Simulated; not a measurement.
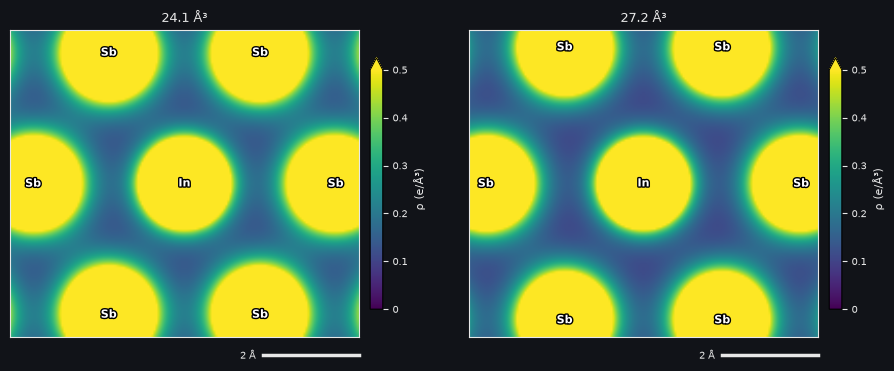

InSb3. The valence electron density of cells scaled evenly to different volumes (given per atom above each panel), on the (111) plane of each (indices in the axes of the cell below), at one length scale and on one colour scale.

A point of a scan over the structure, not its minimum; a structure from a database of computed crystals, not necessarily the ambient phase; PAW files of the earlier set (soft_1).

Method: DFT PBEsol, scalar-relativistic, plane waves, PAW.

In a PAW calculation such maps are meaningful between the atoms, not at the nuclei.

The largest cell:

```
In Sb
1.0
     4.77575    0.11041    0.11041
     0.11041    4.77575    0.11041
     0.11041    0.11041    4.77575
In Sb
1 3
Direct
  0.00000 0.00000 0.00000
  0.50000 0.00000 0.50000
  0.00000 0.50000 0.50000
  0.50000 0.50000 0.00000
```

| volume (Å³/atom) | In–Sb contact in the plane (Å) | ρ at its midpoint (e/Å³) | pressure (GPa) | 
| --- | --- | --- | --- |
| 24.08 | 3.165 | 0.186 | 7.2 | 
| 26.39 | 3.265 | ? | ? | 
| 27.19 | 3.299 | 0.152 | −1.3 | 

### Estimate the missing row, and compare with the calculation.

Over the known rows ln ρ falls by 1.51 per Å of In–Sb distance (the line through the two), which gives 0.160 e/Å³ at 3.265 Å; the calculation gives 0.160 e/Å³. For the pressure, a straight line in volume between the neighbouring rows gives 0.9 GPa; the calculation gives 0.4, lower because pressure rises ever faster on compression.

Run times: 3 timed runs behind this (PBEsol single point; inputs of 4 atoms) took 14 to 15 s of wall time each, on 2 threads of Arm Neoverse N1. Launch command: `dft run input.yaml --threads 2 --pin off --max-ram 4096MiB --backend cpu --events-out ev --progress --plain --runs-dir out`. The hosts were shared, so the times are rough. The program was a development build.
